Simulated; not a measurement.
# Band extrema and thermoelectric coefficients of MnHO2, part 2 of 4

How do electrons and holes move in MnHO2? Find the band edges, their curvature and the transport coefficients against doping.

DFT PBEsol+U, scalar-relativistic, plane waves, PAW.

So far, gap on the ground-state mesh (eV): step 2 (a first look on a coarse mesh) 0.765.

## Step 3: Relaxing the structure

Gaps and masses hang on the geometry, which is therefore relaxed at this level first.

input.yaml reads:

```yaml
crystal:
  lattice:
    - [2.829673, -1.444065, 0.0]
    - [2.829673, 1.444065, 0.0]
    - [-1.431255, 0.0, 4.531355]
  atoms:
    - { symbol: Mn, position: [0.022093, 0.022093, 0.981226], spin: 3.68 }
    - { symbol: H, position: [0.51566, 0.51566, 0.445279] }
    - { symbol: O, position: [0.444825, 0.444825, 0.217529] }
    - { symbol: O, position: [0.610372, 0.610372, 0.77118] }
kpoints:
  mp_grid: { grid: [10, 10, 6] }
hamiltonian:
  xc: pbesol
  hubbard: { sites: [{ species: Mn, l: d, u_eff: 3.9 }] }
scf:
  occupations: { method: gaussian, width: 0.02 }
output:
  forces: true
  stress: true
  eigenvalues: true
  populations: true
magnetization:
  spin_polarized: true
relax:
  adjacent_minimum: "off"
  f_tol: 0.005
  max_steps: 80
  cell: { stress_tol: 0.05 }
```

Command:

```sh
dft run input.yaml --threads 2 --pin off --max-ram 5120MiB --backend cpu --events-out ev --progress --plain --runs-dir out
```

Numbers of over 12 decimals in the logs are rounded to 6 here.

Output:

```text
[...]
Crystal: 4 atoms, lattice volume = 37.032 Å³
Basis set: ecut = 420 eV, 735 PW (Γ), exchange–correlation on 48×48×64 points (8 copies of the dense FFT grid, shifted against one another)
Bands: 20, of which v1, the nominal top of the filled ones, is band 14 counted from 1 (13 counted from 0)
Symmetry: 2 space group operations
[...]
k-points: 172 of 600 (time reversal used)
[...]
Starting moments: Σ|m| = 3.68 μB on 1 of 4 sites
[...]
SCF iter   1: F=—  HF=-5007.961144 eV  |F-HF|=—  |Δ(HF+E_count)|=         —  Δρ=1.47e-1 (↑1.47e-1 ↓1.12e-1)  dr2=2.65e1  dr2_m=3.04e-1  M=3.748 μB ∫|m|=3.784 μB  β_m=1.00  ethr=3.10e-3  ⟨swp⟩=5.1  Hψ=28353  notcnv=0
[...]
SCF iter   4: F=—  HF=-5004.770966 eV  |F-HF|=—  |Δ(HF+E_count)|=   1.13e-1  Δρ=1.27e-2 (↑1.27e-2 ↓1.02e-2)  dr2=8.20e-2  dr2_m=2.11e-3  M=4.000 μB ∫|m|=4.242 μB  β_m=0.30  ethr=1.37e-3  ⟨swp⟩=2.8  Hψ=13384  notcnv=0  defer=443
[...]
spin-set hold released at iteration 4 (site moments contracting): the magnetisation degrees of freedom join the quasi-Newton model from the next iteration; the mixer history was flushed
SCF iter   5: F=—  HF=-5004.869255 eV  |F-HF|=—  |Δ(HF+E_count)|=   9.83e-2  Δρ=8.64e-3 (↑8.64e-3 ↓6.60e-3)  dr2=2.92e-2  dr2_m=1.50e-3  M=4.000 μB ∫|m|=4.236 μB  β_m=0.55  ethr=2.93e-4  ⟨swp⟩=2.8  Hψ=11108  notcnv=0  defer=443
[...]
SCF iter  13: F=-5005.000634 eV  HF=-5005.000634 eV  |F-HF|=9.15e-9  |Δ(HF+E_count)|=   4.68e-8  Δρ=1.25e-5 (↑1.19e-5 ↓1.25e-5)  dr2=1.84e-8  dr2_m=4.62e-8  M=4.000 μB ∫|m|=4.168 μB  ethr=3.57e-10  ⟨swp⟩=6.0  Hψ=33796  notcnv=0
SCF 1 converged in 13 iterations: F = -5005.000634 eV  dr2 = 1.84e-8
[...]
relax step   1: F+E_penalty+E_count = -5005.00063369 eV  Δ(F+E_penalty+E_count) = +0.000e0 eV  max|allowed force component| = 4.842e-1 eV/Å  Δτ_max = 0.0000 Å  P = +2.429 GPa  Ω = 37.032 Å³  (13 SCF iters, dr2 threshold 1.00e-7 eV, accepted)
Crystal: 4 atoms, lattice volume = 37.359 Å³
Basis set: ecut = 420 eV, 739 PW (Γ), exchange–correlation on 48×48×64 points (8 copies of the dense FFT grid, shifted against one another)
[...]
Starting moments: Σ|m| = 3.68 μB on 1 of 4 sites; this step starts from the density that it was given
[...]
iter 1 solved again at ethr=2.44e-6 eV; its pass at ethr=3.10e-3 eV (dr2=6.84e-4 eV) is discarded
[...]
SCF iter   7: F=-5005.005628 eV  HF=-5005.005628 eV  |F-HF|=5.01e-8  |Δ(HF+E_count)|=   4.16e-7  Δρ=1.51e-5 (↑1.51e-5 ↓1.25e-5)  dr2=3.24e-8  dr2_m=4.34e-8  M=4.000 μB ∫|m|=4.180 μB  ethr=1.43e-9  ⟨swp⟩=3.6  Hψ=30218  notcnv=0
SCF 2 converged in 7 iterations: F = -5005.005628 eV  dr2 = 3.24e-8
relax step   2: F+E_penalty+E_count = -5005.00562767 eV  Δ(F+E_penalty+E_count) = -4.994e-3 eV  max|allowed force component| = 3.334e-1 eV/Å  Δτ_max = 0.0056 Å  P = +0.923 GPa  Ω = 37.359 Å³  energy of the carried Pulay correction = -1.609e-3 eV  (7 SCF iters, dr2 threshold 4.00e-7 eV, accepted)
Crystal: 4 atoms, lattice volume = 37.511 Å³
Basis set: ecut = 420 eV, 743 PW (Γ), exchange–correlation on 48×48×64 points (8 copies of the dense FFT grid, shifted against one another)
[...]
SCF iter   7: F=-5005.010646 eV  HF=-5005.010646 eV  |F-HF|=5.18e-8  |Δ(HF+E_count)|=   1.33e-6  Δρ=1.84e-5 (↑1.84e-5 ↓1.29e-5)  dr2=3.00e-8  dr2_m=6.84e-8  M=4.000 μB ∫|m|=4.192 μB  ethr=1.43e-9  ⟨swp⟩=5.3  Hψ=29740  notcnv=0
SCF 3 converged in 7 iterations: F = -5005.010646 eV  dr2 = 3.00e-8
[...]
relax step   3: F+E_penalty+E_count = -5005.01064597 eV  Δ(F+E_penalty+E_count) = -5.018e-3 eV  max|allowed force component| = 1.754e-1 eV/Å  Δτ_max = 0.0130 Å  P = -0.417 GPa  Ω = 37.511 Å³  energy of the carried Pulay correction = -2.356e-3 eV  (7 SCF iters, dr2 threshold 4.00e-7 eV, accepted)
[... from here on, the SCF cycles and remarks between the steps are left out ...]
relax step   4: F+E_penalty+E_count = -5005.01550090 eV  Δ(F+E_penalty+E_count) = -4.855e-3 eV  max|allowed force component| = 6.835e-2 eV/Å  Δτ_max = 0.0185 Å  P = -0.513 GPa  Ω = 37.315 Å³  energy of the carried Pulay correction = -1.393e-3 eV  (6 SCF iters, dr2 threshold 4.00e-7 eV, accepted)
relax step   5: F+E_penalty+E_count = -5005.01839858 eV  Δ(F+E_penalty+E_count) = -2.898e-3 eV  max|allowed force component| = 2.544e-2 eV/Å  Δτ_max = 0.0157 Å  P = +0.019 GPa  Ω = 37.040 Å³  energy of the carried Pulay correction = -3.961e-5 eV  (6 SCF iters, dr2 threshold 4.00e-7 eV, accepted)
relax step   6: F+E_penalty+E_count = -5005.01871127 eV  Δ(F+E_penalty+E_count) = -3.127e-4 eV  max|allowed force component| = 1.605e-2 eV/Å  Δτ_max = 0.0098 Å  P = +0.031 GPa  Ω = 37.015 Å³  energy of the carried Pulay correction = +8.666e-5 eV  (8 SCF iters, dr2 threshold 4.04e-8 eV, accepted)
relax step   7: F+E_penalty+E_count = -5005.01876911 eV  Δ(F+E_penalty+E_count) = -5.783e-5 eV  max|allowed force component| = 2.673e-2 eV/Å  Δτ_max = 0.0020 Å  P = -0.050 GPa  Ω = 37.012 Å³  energy of the carried Pulay correction = +9.928e-5 eV  (6 SCF iters, dr2 threshold 7.25e-8 eV, accepted)
relax step   8: F+E_penalty+E_count = -5005.01877740 eV  Δ(F+E_penalty+E_count) = -8.296e-6 eV  max|allowed force component| = 4.470e-2 eV/Å  Δτ_max = 0.0019 Å  P = -0.004 GPa  Ω = 37.014 Å³  energy of the carried Pulay correction = +9.287e-5 eV  (4 SCF iters, dr2 threshold 1.48e-7 eV, accepted)
relax step   9: F+E_penalty+E_count = -5005.01884341 eV  Δ(F+E_penalty+E_count) = -6.601e-5 eV  max|allowed force component| = 2.344e-2 eV/Å  Δτ_max = 0.0013 Å  P = +0.103 GPa  Ω = 36.998 Å³  energy of the carried Pulay correction = +1.690e-4 eV  (4 SCF iters, dr2 threshold 1.25e-7 eV, rejected (line search))
relax step  10: F+E_penalty+E_count = -5005.01879936 eV  Δ(F+E_penalty+E_count) = -2.196e-5 eV  max|allowed force component| = 2.767e-3 eV/Å  Δτ_max = 0.0013 Å  P = -0.021 GPa  Ω = 37.017 Å³  energy of the carried Pulay correction = +7.618e-5 eV  (8 SCF iters, accepted)
relax step  11: F+E_penalty+E_count = -5005.01928756 eV  Δ(F+E_penalty+E_count) = -4.882e-4 eV  max|allowed force component| = 3.300e-3 eV/Å  Δτ_max = 0.0000 Å  P = -0.031 GPa  Ω = 37.017 Å³  stress off target by 2.17e-1 GPa  SCF on the basis re-selected at this cell (its energy is not comparable with the rows above)  (6 SCF iters)
relax step  12: F+E_penalty+E_count = -5005.01937548 eV  Δ(F+E_penalty+E_count) = -8.792e-5 eV  max|allowed force component| = 2.889e-3 eV/Å  Δτ_max = 0.0023 Å  P = +0.002 GPa  Ω = 37.006 Å³  energy of the carried Pulay correction = +3.575e-5 eV  (5 SCF iters, dr2 threshold 1.17e-7 eV, accepted)
[...]
SCF iter   7: F=-5005.019367 eV  HF=-5005.019367 eV  |F-HF|=9.09e-12  |Δ(HF+E_count)|=  1.81e-10  Δρ=1.67e-7 (↑1.67e-7 ↓1.41e-7)  dr2=5.86e-12  dr2_m=1.09e-12  M=4.000 μB ∫|m|=4.190 μB  ethr=1.00e-12  ⟨swp⟩=4.0  Hψ=21594  notcnv=0
SCF 13 converged in 7 iterations: F = -5005.019367 eV  dr2 = 5.86e-12
relax step  13: F+E_penalty+E_count = -5005.01936673 eV  Δ(F+E_penalty+E_count) = +8.753e-6 eV  max|allowed force component| = 3.061e-3 eV/Å  Δτ_max = 0.0000 Å  P = +0.000 GPa  Ω = 37.006 Å³  stress off target by 3.33e-2 GPa  SCF on the basis re-selected at this cell (its energy is not comparable with the rows above)  (7 SCF iters)
basis re-selected at this cell: Δ(F+E_penalty+E_count) = +8.753e-6 eV, ΔP = -0.001 GPa vs the last step (what re-selecting the basis moved, of the pressure what is left beyond the Pulay correction that the steps carried, after the strain that the cell walked since its last selection, with what the two solves' SCF thresholds leave and, on support functions, any second-order correction that the steps lacked; it is no m [...]
SCF converged after 7 iterations
Magnetization: 4.0000 μB (16.0000 up, 12.0000 down)
Absolute magnetization: 4.1979 μB (∫|ρ↑−ρ↓|, with the PAW one-centre terms)
[...]
Per-site moments (μB) at R_I (Å): [(3.375588, 0.794283), (0.00612096, 0.451796), (-0.000826192, 0.451796), (-0.012106, 0.560272)]
Free energy (F): -5005.019367 eV
[...]
Internal energy: -5005.019367 eV  (E = F + TS)
E sigma→0 (E₀):  -5005.019367 eV
Fermi energy:    8.308526 eV
[...]
--- Forces (eV/Å), atoms counted from 1 ---
  atom   1  Mn     0.00048053     0.00000000    -0.00306049
  atom   2  H     -0.00125826     0.00000000     0.00070207
  atom   3  O      0.00088711     0.00000000     0.00078131
  atom   4  O     -0.00010937    -0.00000000     0.00157723
  max |Σ_I F_I| component: 1.17e-7 eV/Å
--- Stress (GPa, compression-positive) ---
        0.025455       0.000000       0.020226
        0.000000      -0.005360       0.000000
        0.020224       0.000000      -0.018713
  P = ⅓ Tr σ = 0.0005 GPa (0.005 kbar)
--- Band table (eV; the first three rows and the last of 344) ---
  k-point 0 ↑: bands = [... 10 lower, 3.4349, 3.9309, 5.5810, 5.6421, 6.1378, 7.9321, 9.9260, 11.8653, ... 2 higher]
  k-point 1 ↑: bands = [... 10 lower, 3.4301, 3.6936, 5.6647, 5.7223, 5.9631, 7.8700, 9.8638, 12.2859, ... 2 higher]
  k-point 2 ↑: bands = [... 10 lower, 3.3266, 3.4221, 5.7327, 5.8348, 5.9372, 7.7227, 9.7328, 13.0388, ... 2 higher]
  k-point 171 ↓: bands = [... 10 lower, 5.1306, 5.2460, 10.5698, 11.4736, 11.6147, 12.1274, 12.1639, 16.4367, ... 2 higher]
Occupation matrices written to <dir>
--- Relaxed structure (11 steps of the walk, 10 accepted, 2 SCFs on fresh bases) ---
  F+E_penalty+E_count = -5005.01936673 eV   max|allowed force component| = 3.061e-3 eV/Å   (the final SCF, on the basis selected at the relaxed cell)
  cell:  # Å, volume = 37.0057 Å³
    - [2.851012, -1.453242, 0.019541]
    - [2.851012, 1.453242, 0.019541]
    - [-1.410756, 7.404277641072544e-18, 4.456158]
  atoms:
    - { symbol: Mn, position: [0.022717, 0.022717, 0.980573] }
    - { symbol: H, position: [0.518543, 0.518543, 0.458525] }
    - { symbol: O, position: [0.441512, 0.441512, 0.214336] }
    - { symbol: O, position: [0.610178, 0.610178, 0.761780] }
--- Löwdin populations: 4 sites ---
  site symbol       q [e]    m [muB]
     0     Mn     13.5667     3.9463
     1      H      0.6441     0.0079
     2      O      6.8069     0.0156
     3      O      6.8273     0.0027
  spilling = 0.005540 (of n_electrons = 28.000000)
```

Elapsed: 3.9 min, on 2 threads of Intel Xeon Platinum 8259CL at 2.50GHz (Skylake/Cascade Lake), shared host; peak memory 0.67 GiB; 7.3 min of CPU time.

The steps of the relaxation:

| step | energy less that of the first step (eV) | largest force component (eV/Å) | pressure (GPa) | volume (Å³) |
| --- | --- | --- | --- | --- |
| 1 | 0.0000 | 0.4842 | 2.43 | 37.03 |
| 2 | -0.0050 | 0.3334 | 0.92 | 37.36 |
| 3 | -0.0100 | 0.1754 | -0.42 | 37.51 |
| 4 | -0.0149 | 0.0683 | -0.51 | 37.31 |
| 5 | -0.0178 | 0.0254 | 0.02 | 37.04 |
| 6 | -0.0181 | 0.0161 | 0.03 | 37.01 |
| 7 | -0.0181 | 0.0267 | -0.05 | 37.01 |
| 8 | -0.0181 | 0.0447 | 0.00 | 37.01 |
| 9 | -0.0182 | 0.0234 | 0.10 | 37.00 |
| 10 | -0.0182 | 0.0028 | -0.02 | 37.02 |
| 11* | -0.0187 | 0.0033 | -0.03 | 37.02 |
| 12 | -0.0187 | 0.0029 | 0.00 | 37.01 |
| 13* | -0.0187 | 0.0031 | 0.00 | 37.01 |

Relaxation steps marked * repeat the geometry before them on a plane-wave basis chosen anew for their cell, so energy and pressure can jump there. Relaxation step 9 was tried and not accepted.

The run keeps the 2 symmetry operations that it works with, so distortions that break them were not tested.

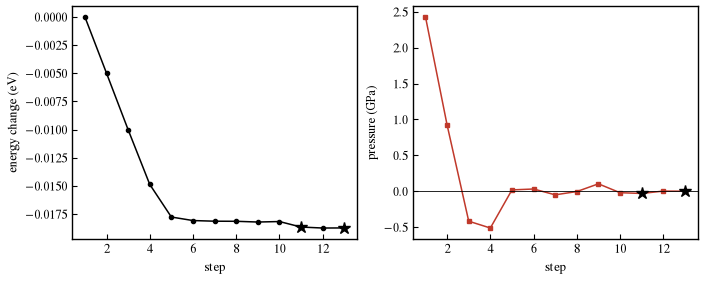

Energy and pressure along the relaxation. Stars mark steps on a basis chosen anew.

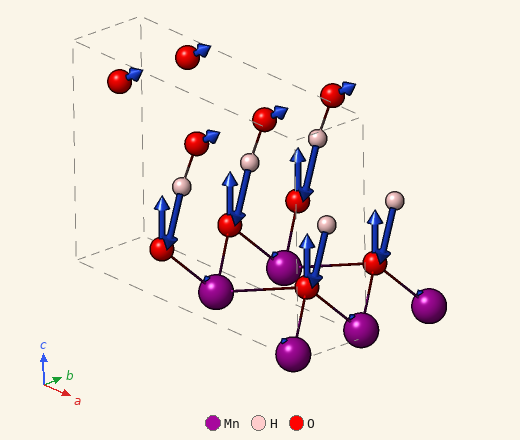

Displacements in the relaxation, exaggerated, measured against the changing cell; the longest in the cell stands for 0.06 Å. Bonds to atoms that aren't drawn are left out. 1×2×1 conventional cells are drawn. Some periodic images of atoms are drawn too.

```
     cell as run  before   after  change
           a (Å)   3.177   3.200  +0.7 %
           b (Å)   3.177   3.200  +0.7 %
           c (Å)   4.752   4.674  -1.6 %
           α (°)  105.56  105.25  -0.3 %
           β (°)  105.56  105.25  -0.3 %
           γ (°)   54.07   54.02  -0.1 %
volume (Å³/atom)    9.26    9.25  -0.1 %
```

The atoms that moved most (Å, as changes of fractional coordinates times the final cell):

```csv
atom,dx,dy,dz,length
H2,-0.002,0.000,0.059,0.059
O4,0.012,0.000,-0.042,0.044
O3,-0.014,0.000,-0.014,0.020
Mn1,0.004,0.000,-0.003,0.005
```

Final coordinates:

```xyz
4
Lattice="2.8510 -1.4532 0.0195 2.8510 1.4532 0.0195 -1.4108 0.0000 4.4562" Properties=species:S:1:pos:R:3 pbc="T T T"
Mn   -1.2538    0.0000    4.3705
H     2.3099    0.0000    2.0635
O     2.2151    0.0000    0.9724
O     2.4046    0.0000    3.4185
```

This step gave:

```
free energy                         : -5005.0194 eV
magnetization                       : 4.000 μB
absolute magnetization              : 4.198 μB
site moments                        : 3.376, 0.006121, -8.26e-4, -0.01211 μB
pressure                            : 4.61e-4 GPa
energy per atom                     : -1251.2548 eV
volume per atom                     : 9.251 Å³
gap by spin                         : 0.7537, 4.193 eV
CBM k                               : 0.3, -0.4, -0.5
gap on the ground-state mesh        : 0.7537 eV
direct gap on the ground-state mesh : 1.393 eV
```

Site moment by atom:

| atom | site moment (μB) |
| --- | --- |
| Mn1 | 3.38 |
| H2 | 0.01 |
| O3 | 0.00 |
| O4 | -0.01 |

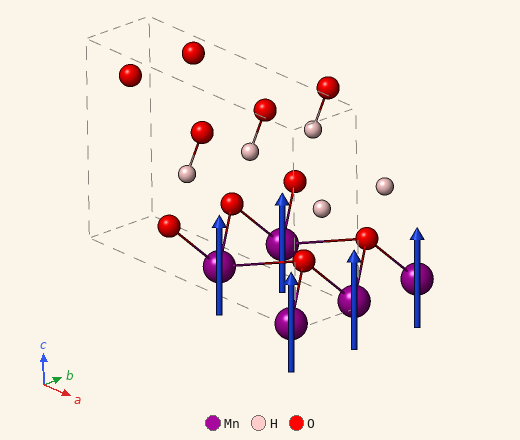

Site moment as arrows, the longest 3.38 μB. Up and down stand for the sign. Arrows give size and sign along the axis of quantisation, drawn up and down the page. Bonds to atoms that aren't drawn are left out. 1×2×1 conventional cells are drawn. Some periodic images of atoms are drawn too.

(Continued in part 3 of 4.)

[Launcher and loader lines and one remark on files are left out of these logs.]

[Logs are printed without paths, hosts, clocks, repeated set-up lines and the standing remarks that a program may print on its own settings, such as how far it seeks lower states.]

[Hosts, paths, dates, database ids (printed as entryN), source tags and the programs' standing remarks are cut or masked in the printed files.]
